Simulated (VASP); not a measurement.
# CuPt: electron bands

CuPt in the trigonal space group R3̄m; a = 2.725 Å and c = 12.733 Å. These bands were computed with LDA in VASP (16 × 16 × 16 k-points). Zero is the Fermi level.

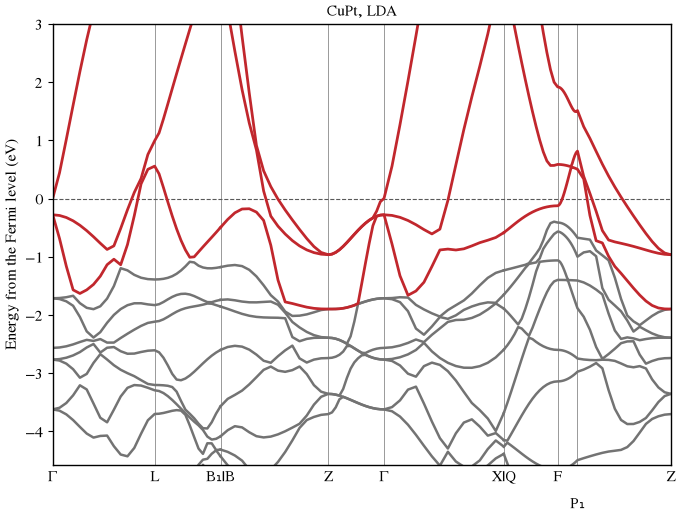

There is no gap: three bands pass through the Fermi level on the path. The lowest of them runs from −1.90 eV at Z to 0.56 eV at L. Another, higher up, runs from −0.96 eV at Z to 3.99 eV between B₁ and L (about 7 % of the way from B₁). Spin–orbit coupling is left out; with Pt in the crystal it would split and shift some of these bands, gaps included. The structure is taken as given: this run doesn't tell whether it is the form that the compound takes at room conditions.

The run (VASP, SCF and bands, LDA, CuPt, 2 atoms, k-mesh 16×16×16, cutoff 400 eV) took 2 min on 2 MPI ranks of Intel Xeon Platinum 8488C (Sapphire Rapids), shared host.
